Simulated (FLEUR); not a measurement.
# KTiS2: cost and accuracy of all numerical settings together

One start of KTiS2 is run at each rung of all numerical settings together.

Calculated with FLEUR MaX-R8.1; PBEsol with U = 3 eV on Ti d (around mean field); all-electron FLAPW, Dirac cores, scalar-relativistic bands.

### 1. Set-up

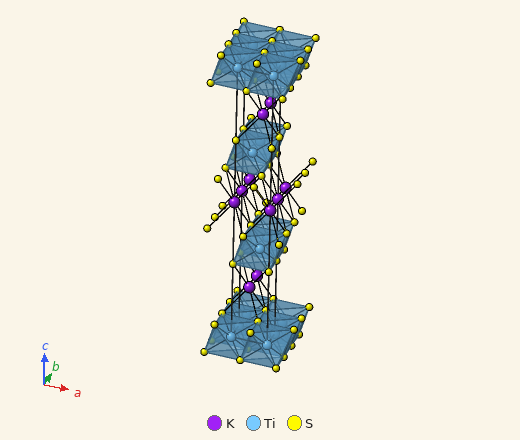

Start, viewed slightly off an axis; potassium purple, titanium blue, sulfur yellow. 1×2×1 cells are drawn. This picture shows the conventional cell, with its axes. Some periodic images of atoms are drawn too.

Structure file:

```xyz
4
Lattice="1.8313 1.0573 7.2969 -1.8313 1.0573 7.2969 0.0000 -2.1146 7.2969" Properties=species:S:1:pos:R:3 pbc="T T T"
K     0.0000    0.0000   10.9453
Ti    0.0000    0.0000    0.0000
S     0.0000    0.0000   15.9686
S     0.0000    0.0000    5.9220
```

The cell comes from a database of computed structures and need not be the stable phase.

### 2. Rung 1 (Kmax 2.66 1/bohr, mesh 4×4×4), start ferro +

Kmax, the angular cutoffs and the mesh rise along the ladder, not all at every rung.

inpgen writes inp.xml from crystal.txt; cutoffs, mixing, functional, smearing and local orbitals are then set in the file. The k list default-1 (kpts.xml, not shown) is a Γ-centred 4×4×4 mesh; where the ranks do not divide the number of points, some are split in two of half the weight.

Contents of inp.xml:

```
<?xml version="1.0" encoding="UTF-8" standalone="no"?>
<fleurInput fleurInputVersion="0.39">
   <comment>
      KTiS2
   </comment>
   <calculationSetup>
      <cutoffs Kmax="2.66" Gmax="8.0" GmaxXC="8.0" numbands="0"/>
      <scfLoop itmax="130" minDistance="0.0001" maxIterBroyd="15" imix="Anderson" alpha="0.05" precondParam="0.0" spinf="2.0" sdNocoIR="T"/>
      <coreElectrons ctail="T" frcor="F" kcrel="0" coretail_lmax="0"/>
      <xcFunctional name="PBEs" relativisticCorrections="F"/>
      <magnetism jspins="2"/>
      <soc l_soc="F" theta="0.0" phi="0.0" spav="F"/>
      <expertModes spex="0" secvar="F"/>
      <geometryOptimization l_f="F" forcealpha="1.0" forcemix="BFGS" epsdisp="0.00001" epsforce="0.00001"/>
      <ldaU l_linMix="F" mixParam="0.05" spinf="1.0"/>
   </calculationSetup>
   <cell>
      <bzIntegration valenceElectrons="33.0" mode="hist" fermiSmearingEnergy="0.00293995">
         <kPointListSelection listName="default-1"/>
         <xi:include xmlns:xi="http://www.w3.org/2001/XInclude" href="kpts.xml"> </xi:include>
      </bzIntegration>
      <xi:include xmlns:xi="http://www.w3.org/2001/XInclude" href="sym.xml"> </xi:include>
      <bulkLattice scale="1.0">
         <bravaisMatrix>
            <row-1>    3.4606137840291584     1.9979862997149860    13.7890861444107689</row-1>
            <row-2>   -3.4606137840291584     1.9979862997149860    13.7890861444107689</row-2>
            <row-3>    0.0000000000000000    -3.9959725996000470    13.7890861443918720</row-3>
         </bravaisMatrix>
      </bulkLattice>
   </cell>
   <atomSpecies>
      <species name="Potassium (K)" element="K" atomicNumber="19">
         <mtSphere radius="2.8" gridPoints="925" logIncrement="0.013"/>
         <atomicCutoffs lmax="6" lnonsphr="4"/>
         <electronConfig flipSpins="F">
            <coreConfig>(1s1/2) (2s1/2) (2p1/2) (2p3/2)</coreConfig>
            <valenceConfig>(3s1/2) (3p1/2) (3p3/2) (4s1/2)</valenceConfig>
            <stateOccupation state="(4s1/2)" spinUp="0.500000" spinDown="0.500000"/>
         </electronConfig>
         <energyParameters s="4" p="4" d="3" f="4"/>
         <lo type="SCLO" l="0" n="3" eDeriv="0"/>
         <lo type="SCLO" l="1" n="3" eDeriv="0"/>
      </species>
      <species name="Titanium (1.002" element="Ti" atomicNumber="22">
         <mtSphere radius="2.8" gridPoints="925" logIncrement="0.013"/>
         <atomicCutoffs lmax="6" lnonsphr="4"/>
         <electronConfig flipSpins="F">
            <coreConfig>(1s1/2) (2s1/2) (2p1/2) (2p3/2)</coreConfig>
            <valenceConfig>(3s1/2) (3p1/2) (3p3/2) (4s1/2) (3d3/2) (3d5/2)</valenceConfig>
            <stateOccupation state="(3d3/2)" spinUp="0.4" spinDown="0.4"/>
            <stateOccupation state="(3d5/2)" spinUp="1.101" spinDown="0.099"/>
         </electronConfig>
         <energyParameters s="4" p="4" d="3" f="4"/>
         <ldaU l="2" U="3.0" J="0.0" l_amf="T"/>
         <lo type="SCLO" l="0" n="3" eDeriv="0"/>
         <lo type="SCLO" l="1" n="3" eDeriv="0"/>
      </species>
      <species name="Sulfur (S)" element="S" atomicNumber="16">
         <mtSphere radius="1.83" gridPoints="605" logIncrement="0.019"/>
         <atomicCutoffs lmax="6" lnonsphr="4"/>
         <electronConfig flipSpins="F">
            <coreConfig>(1s1/2) (2s1/2) (2p1/2) (2p3/2)</coreConfig>
            <valenceConfig>(3s1/2) (3p1/2) (3p3/2)</valenceConfig>
            <stateOccupation state="(3p1/2)" spinUp="0.666667" spinDown="0.666667"/>
            <stateOccupation state="(3p3/2)" spinUp="1.333333" spinDown="1.333333"/>
         </electronConfig>
         <energyParameters s="3" p="3" d="3" f="4"/>
      </species>
   </atomSpecies>
   <atomGroups>
      <atomGroup species="Potassium (K)">
         <relPos label="                   1">1.000/2.000 1.000/2.000 1.000/2.000</relPos>
         <force calculate="T" relaxXYZ="TTT"/>
      </atomGroup>
      <atomGroup species="Titanium (1.002">
         <relPos label="                   2">.0000000000 .0000000000 .0000000000</relPos>
         <force calculate="T" relaxXYZ="TTT"/>
      </atomGroup>
      <atomGroup species="Sulfur (S)">
         <relPos label="                   3">-.2705260000 -.2705260000 -.2705260000</relPos>
         <relPos label="                   4">.2705260000 .2705260000 .2705260000</relPos>
         <force calculate="T" relaxXYZ="TTT"/>
      </atomGroup>
   </atomGroups>
   <output dos="F" band="F" slice="F">
      <bandDOS minEnergy="-.5*Htr" maxEnergy="0.5*Htr" sigma="0.015" storeEVData="T"/>
      <plotting iplot="0" polar="F">
         <plot TwoD="T" vec1="  1.0  0.0  0.0" vec2="  0.0  1.0  0.0" vec3="  0.0  0.0  1.0" zero="  0.0  0.0  0.0" file="plot"/>
      </plotting>
      <moessbauerParams electricFieldGradient="F" isomerShift="F" coreHyperfine="F" valenceHyperfine="F"/>
   </output>
</fleurInput>
```

Contents of crystal.txt:

```
KTiS2
&input film=F cartesian=F /
1.83127795027  1.05728881752  7.29687014690
-1.83127795027  1.05728881752  7.29687014690
0.00000000000  -2.11457763513  7.29687014689
1.8897261246
1.0 1.0 1.0

4
19 0.50000000000  0.50000000000  0.50000000000
22 0.00000000000  0.00000000000  0.00000000000 : 1.002
16 0.72947400000  0.72947400000  0.72947400000
16 0.27052600000  0.27052600000  0.27052600000

&kpt div1=4 div2=4 div3=4 gamma=T /
```

Started as:

```bash
OMP_NUM_THREADS=1 inpgen -f crystal.txt > inpgen.log  # inp.xml is then edited as shown
OMP_NUM_THREADS=1 mpirun -n 4 fleur_MPI > fleur.log
```

What it wrote:

```text
Welcome to FLEUR        (www.flapw.de)
      MaX-Release 8.1          (www.max-centre.eu)

 ========== k-point set info ==========
 Selected k-point list: default-1
 k-point list type: mesh
 0 x 0 x 0
 Number of k points: 16

 ------------Calculation Setup---------------------------
 Number of MPI-tasks      :            4
 Number of PE/node        :            4
 Number of OMP-threads    :            1
 k-points in parallel     :            4
 pe's per k-point         :            1
 No of k-point loops      :            4
 Eigenvalue solver        :       lapack
 Number of basis functions:          210
 Approximate size of matrices (H+S) per k-point:         0.001 GB
 --------------------------------------------------------
 no density matrix found ... skipping LDA+U
 Reset of history
 Iteration:     1   Distance:       8.07641734 me/bohr^3
 Iteration:     2   Distance:       7.25767439 me/bohr^3
 Iteration:     3   Distance:       6.61713303 me/bohr^3
 Iteration:     4   Distance:       4.51978922 me/bohr^3
 Iteration:     5   Distance:       2.35189230 me/bohr^3
 Iteration:     6   Distance:       1.83358957 me/bohr^3
 Iteration:     7   Distance:       1.76967993 me/bohr^3
 Iteration:     8   Distance:       1.17673436 me/bohr^3
 Iteration:     9   Distance:       0.99779343 me/bohr^3
 Iteration:    10   Distance:       0.75445442 me/bohr^3
[... 19 iterations left out ...]
 Iteration:    30   Distance:       0.00138251 me/bohr^3
 Iteration:    31   Distance:       0.00135930 me/bohr^3
 Iteration:    32   Distance:       0.00137631 me/bohr^3
 Iteration:    33   Distance:       0.00158281 me/bohr^3
 Iteration:    34   Distance:       0.00071973 me/bohr^3
 Iteration:    35   Distance:       0.00044219 me/bohr^3
 Iteration:    36   Distance:       0.00027718 me/bohr^3
 Iteration:    37   Distance:       0.00022195 me/bohr^3
 Iteration:    38   Distance:       0.00011308 me/bohr^3
 Iteration:    39   Distance:       0.00004422 me/bohr^3

 ********************************************************************
 Run finished successfully
 Stop message:
   all done
 ********************************************************************

--- out.xml (last complete iteration) ---
<iteration numberForCurrentRun="   39" overallNumber="   39">
         [... left out ...]
         <bandgap value="0.0343940181" units="eV"/>
         <sumValenceSingleParticleEnergies value="-14.2159144207" units="Htr"/>
         <FermiEnergy value="0.2035931691" units="Htr"/>
         <valenceDensity>
            <mtCharges spin="1">
               <mtCharge atomType="1" total="4.0138810" s="1.0187780" p="2.9306297" d="0.0552074" f="0.0074683"/>
               <mtCharge atomType="2" total="6.0149403" s="1.1861751" p="3.2571122" d="1.5002948" f="0.0533924"/>
               <mtCharge atomType="3" total="1.6108715" s="0.5982939" p="1.0028602" d="0.0091716" f="0.0003990"/>
            </mtCharges>
            <mtCharges spin="2">
               <mtCharge atomType="1" total="4.0107974" s="1.0180902" p="2.9309731" d="0.0528959" f="0.0070824"/>
               <mtCharge atomType="2" total="5.2871923" s="1.1702780" p="3.2479696" d="0.7973980" f="0.0531497"/>
               <mtCharge atomType="3" total="1.6235192" s="0.5987227" p="1.0197686" d="0.0046704" f="0.0002404"/>
            </mtCharges>
            <spinDependentCharge spin="1" total="16.9115522" interstitial="3.6609879" mtSpheres="13.2505643"/>
            <spinDependentCharge spin="2" total="16.0884478" interstitial="3.5434197" mtSpheres="12.5450282"/>
            <totalCharge value="33.0000000000"/>
         </valenceDensity>
         [... left out ...]
         <magneticMomentsInMTSpheres units="muBohr">
            <globalMagMoment atomType="1" vec="0.00000   0.00000   0.00308"/>
            <localMagMoment atomType="1" vec="0.00000   0.00000   0.00308"/>
            <globalMagMoment atomType="2" vec="0.00000   0.00000   0.72775"/>
            <localMagMoment atomType="2" vec="0.00000   0.00000   0.72775"/>
            <globalMagMoment atomType="3" vec="0.00000   0.00000  -0.01265"/>
            <localMagMoment atomType="3" vec="0.00000   0.00000  -0.01265"/>
         </magneticMomentsInMTSpheres>
         [... left out ...]
         <totalEnergy value="    -2251.3368154050" units="Htr">
            <sumOfEigenvalues value="    -1293.1786416835">
               <coreElectrons value="-1278.9627272628"/>
               <valenceElectrons value="-14.2159144207"/>
            </sumOfEigenvalues>
            <densityCoulombPotentialIntegral value="-3397.5036511627"/>
            <densityEffectivePotentialIntegral value="-3559.3248640901"/>
            <chargeDenXCDenIntegral value="-123.8399067762"/>
            <FockExchangeEnergyValence value="0.0000000000"/>
            <FockExchangeEnergyCore value="0.0000000000"/>
         [... left out ...]
            <dftUCorrection value="-0.1306639388"/>
            <tkbTimesEntropy value="0.0013931593"/>
            <freeEnergy value="-2251.3382085643"/>
            <extrapolationTo0K value="-2251.3375119847"/>
         </totalEnergy>
         [... left out ...]
         <ldaUDensityMatrixConvergence>
            <distance spin="1" distance="0.000009"/>
            <distance spin="2" distance="0.000000"/>
         </ldaUDensityMatrixConvergence>
         <densityConvergence units="me/bohr^3">
            <chargeDensity spin="1" distance="0.0000415451"/>
            <chargeDensity spin="2" distance="0.0000088252"/>
            <overallChargeDensity distance="0.0000442217"/>
            <spinDensity distance="0.0000406474"/>
         </densityConvergence>
      </iteration>
```

Wall time 26 s (4 MPI ranks of Arm Neoverse V1, shared host); peak memory 0.24 GiB.

Spin moment in the muffin-tin sphere by atom:

| atom | spin moment in the muffin-tin sphere (μB) |
| --- | --- |
| K1 | 0.003 |
| Ti2 | 0.728 |
| S3 | -0.013 |
| S4 | -0.013 |

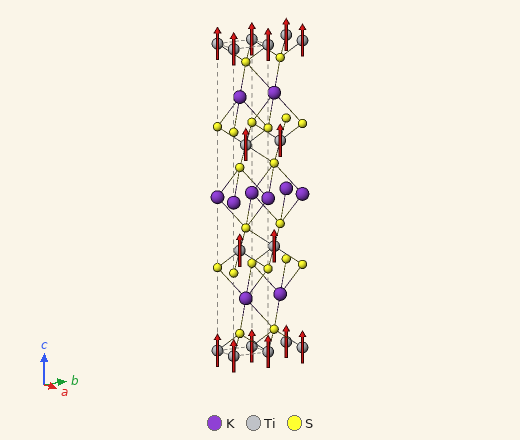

Spin moment in the muffin-tin sphere as arrows, the longest 0.728 μB. Up and down stand for the sign. Arrows give size and sign along the axis of quantisation, drawn up and down the page. Bonds to atoms that aren't drawn are left out. 1×2×1 conventional cells are drawn. Some periodic images of atoms are drawn too.

Read from the output:

| Quantity | Value |
| --- | --- |
| free energy | -61262.0336 eV |
| program's band gap on this mesh (in a metal only a level spacing) | 0.03439 eV |
| magnetization | 0.8231 μB |
| final state | ferromagnetic |

After 39 cycles the largest moment stands at 0.728 μB.

### 3. Rung 2 (Kmax 3.28 1/bohr, mesh 4×4×4), start ferro +

inp.xml: that of step 2 with these lines changed.

```diff
@@ -6,3 +6,3 @@
    <calculationSetup>
-      <cutoffs Kmax="2.66" Gmax="8.0" GmaxXC="8.0" numbands="0"/>
+      <cutoffs Kmax="3.28" Gmax="9.8" GmaxXC="9.8" numbands="0"/>
       <scfLoop itmax="130" minDistance="0.0001" maxIterBroyd="15" imix="Anderson" alpha="0.05" precondParam="0.0" spinf="2.0" sdNocoIR="T"/>
@@ -33,3 +33,3 @@
          <mtSphere radius="2.8" gridPoints="925" logIncrement="0.013"/>
-         <atomicCutoffs lmax="6" lnonsphr="4"/>
+         <atomicCutoffs lmax="6" lnonsphr="6"/>
          <electronConfig flipSpins="F">
@@ -45,3 +45,3 @@
          <mtSphere radius="2.8" gridPoints="925" logIncrement="0.013"/>
-         <atomicCutoffs lmax="6" lnonsphr="4"/>
+         <atomicCutoffs lmax="6" lnonsphr="6"/>
          <electronConfig flipSpins="F">
@@ -59,3 +59,3 @@
          <mtSphere radius="1.83" gridPoints="605" logIncrement="0.019"/>
-         <atomicCutoffs lmax="6" lnonsphr="4"/>
+         <atomicCutoffs lmax="6" lnonsphr="6"/>
          <electronConfig flipSpins="F">
```

crystal.txt is that of step 2.

What it wrote:

```text
[banner, memory and clock lines left out]
Welcome to FLEUR        (www.flapw.de)
      MaX-Release 8.1          (www.max-centre.eu)

 ========== k-point set info ==========
 Selected k-point list: default-1
 k-point list type: mesh
 0 x 0 x 0
 Number of k points: 16

 [... set-up left out ...]
 no density matrix found ... skipping LDA+U
 Reset of history
 Iteration:     1   Distance:       8.37247217 me/bohr^3
 Iteration:     2   Distance:       7.33148403 me/bohr^3
 Iteration:     3   Distance:       6.53326580 me/bohr^3
 Iteration:     4   Distance:       4.42545228 me/bohr^3
 Iteration:     5   Distance:       2.65488818 me/bohr^3
 Iteration:     6   Distance:       2.05976418 me/bohr^3
 Iteration:     7   Distance:       2.01691924 me/bohr^3
 Iteration:     8   Distance:       1.34655452 me/bohr^3
[... lines left out ...]
[... 20 iterations left out ...]
[... lines left out ...]
 Iteration:    35   Distance:       0.00028780 me/bohr^3
 Iteration:    36   Distance:       0.00042329 me/bohr^3
 Iteration:    37   Distance:       0.00036724 me/bohr^3
 Iteration:    38   Distance:       0.00027073 me/bohr^3
 Iteration:    39   Distance:       0.00013191 me/bohr^3
 Iteration:    40   Distance:       0.00008623 me/bohr^3

 ********************************************************************
 Run finished successfully
 Stop message:
   all done
 ********************************************************************

--- out.xml (last complete iteration) ---
<iteration numberForCurrentRun="   40" overallNumber="   40">
         [... left out ...]
         <bandgap value="0.0697841354" units="eV"/>
         <sumValenceSingleParticleEnergies value="-13.6120711645" units="Htr"/>
         <FermiEnergy value="0.2211694969" units="Htr"/>
         [... left out ...]
         <magneticMomentsInMTSpheres units="muBohr">
            <globalMagMoment atomType="1" vec="0.00000   0.00000  -0.00014"/>
            <globalMagMoment atomType="2" vec="0.00000   0.00000   0.41922"/>
            <globalMagMoment atomType="3" vec="0.00000   0.00000  -0.00901"/>
         </magneticMomentsInMTSpheres>
         [... left out ...]
         <totalEnergy value="    -2251.4088043280" units="Htr">
            <sumOfEigenvalues value="    -1291.2039926911">
               <coreElectrons value="-1277.5919215266"/>
               <valenceElectrons value="-13.6120711645"/>
            </sumOfEigenvalues>
         [... left out ...]
            <freeEnergy value="-2251.4100588973"/>
            <extrapolationTo0K value="-2251.4094316127"/>
         </totalEnergy>
         [... left out ...]
         <ldaUDensityMatrixConvergence>
            <distance spin="1" distance="0.000009"/>
            <distance spin="2" distance="0.000007"/>
         </ldaUDensityMatrixConvergence>
         <densityConvergence units="me/bohr^3">
            <chargeDensity spin="1" distance="0.0000520133"/>
            <chargeDensity spin="2" distance="0.0000365216"/>
            <overallChargeDensity distance="0.0000253606"/>
            <spinDensity distance="0.0000862280"/>
         </densityConvergence>
      </iteration>
```

Run time: 48 s. Hardware: 4 MPI ranks; peak memory 0.27 GiB; 3.2 min of CPU time.

Spin moment in the muffin-tin sphere by atom:

| atom | spin moment in the muffin-tin sphere (μB) |
| --- | --- |
| K1 | 0.000 |
| Ti2 | 0.419 |
| S3 | -0.009 |
| S4 | -0.009 |

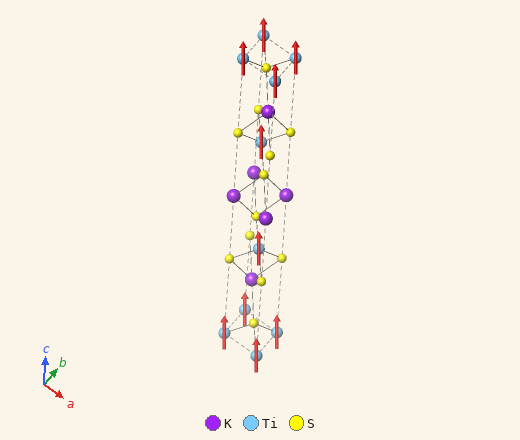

Spin moment in the muffin-tin sphere as arrows, the longest 0.419 μB. Up and down stand for the sign. Arrows give size and sign along the axis of quantisation, drawn up and down the page. Bonds to atoms that aren't drawn are left out. Some periodic images of atoms are drawn too.

This step gave:

- free energy: -61263.9887 eV
- program's band gap on this mesh (in a metal only a level spacing): 0.06978 eV
- magnetization: 0.4534 μB
- final state: ferromagnetic

The largest moment moves by -0.31 μB from rung 1, at 1.9 times its CPU time.

### 4. Rung 3 (Kmax 4.1 1/bohr, mesh 8×8×8), start ferro +

The k list default-1 (kpts.xml, not shown) is a Γ-centred 8×8×8 mesh.

inp.xml: that of step 3 with these lines changed.

```diff
@@ -6,3 +6,3 @@
    <calculationSetup>
-      <cutoffs Kmax="3.28" Gmax="9.8" GmaxXC="9.8" numbands="0"/>
+      <cutoffs Kmax="4.1" Gmax="12.3" GmaxXC="12.3" numbands="0"/>
       <scfLoop itmax="130" minDistance="0.0001" maxIterBroyd="15" imix="Anderson" alpha="0.05" precondParam="0.0" spinf="2.0" sdNocoIR="T"/>
@@ -33,3 +33,3 @@
          <mtSphere radius="2.8" gridPoints="925" logIncrement="0.013"/>
-         <atomicCutoffs lmax="6" lnonsphr="6"/>
+         <atomicCutoffs lmax="8" lnonsphr="6"/>
          <electronConfig flipSpins="F">
@@ -45,3 +45,3 @@
          <mtSphere radius="2.8" gridPoints="925" logIncrement="0.013"/>
-         <atomicCutoffs lmax="6" lnonsphr="6"/>
+         <atomicCutoffs lmax="8" lnonsphr="6"/>
          <electronConfig flipSpins="F">
@@ -59,3 +59,3 @@
          <mtSphere radius="1.83" gridPoints="605" logIncrement="0.019"/>
-         <atomicCutoffs lmax="6" lnonsphr="6"/>
+         <atomicCutoffs lmax="8" lnonsphr="6"/>
          <electronConfig flipSpins="F">
```

crystal.txt: that of step 3 with these lines changed.

```diff
@@ -14,2 +14,2 @@
 
-&kpt div1=4 div2=4 div3=4 gamma=T /
+&kpt div1=8 div2=8 div3=8 gamma=T /
```

What it wrote:

```text
[banner, memory and clock lines left out]
Welcome to FLEUR        (www.flapw.de)
      MaX-Release 8.1          (www.max-centre.eu)

 ========== k-point set info ==========
 Selected k-point list: default-1
 k-point list type: mesh
 0 x 0 x 0
 Number of k points: 68

 [... set-up left out ...]
 no density matrix found ... skipping LDA+U
 Reset of history
 Iteration:     1   Distance:       8.41742408 me/bohr^3
 Iteration:     2   Distance:       7.36025335 me/bohr^3
 Iteration:     3   Distance:       6.54840493 me/bohr^3
 Iteration:     4   Distance:       4.35979432 me/bohr^3
[...]
[... left out ...]
            <freeEnergy value="-2251.4141191422"/>
            <extrapolationTo0K value="-2251.4136740071"/>
         </totalEnergy>
         [... left out ...]
         <ldaUDensityMatrixConvergence>
            <distance spin="1" distance="0.000005"/>
            <distance spin="2" distance="0.000001"/>
         </ldaUDensityMatrixConvergence>
         <densityConvergence units="me/bohr^3">
            <chargeDensity spin="1" distance="0.0000320847"/>
            <chargeDensity spin="2" distance="0.0000222122"/>
            <overallChargeDensity distance="0.0000509219"/>
            <spinDensity distance="0.0000212741"/>
         </densityConvergence>
      </iteration>
```

Elapsed: 5 min, on 4 MPI ranks; peak memory 0.39 GiB; 20 min of CPU time.

This step gave:

```
free energy                                                       : -61264.0992 eV
program's band gap on this mesh (in a metal only a level spacing) : 0.01529 eV
magnetization                                                     : 0.9816 μB
final state                                                       : ferromagnetic
largest moment                                                    : 0.8387 μB
```

The largest moment moves by +0.42 μB from rung 2, at 6.2 times its CPU time.

(Part 1 of 2 ends here.)

[Logs and program files are shortened in this print: banners, set-up blocks, solver, clock and traceback lines can be left out without a mark of their own.]

[Logs are printed without paths, hosts, clocks, repeated set-up lines and the standing remarks that a program may print on its own settings, such as how far it seeks lower states.]

[Hosts, paths, dates, database ids (printed as entryN), source tags and the programs' standing remarks are cut or masked in the printed files.]

[Where a cell is said to come from a database of computed structures, the database is the Materials Project.]
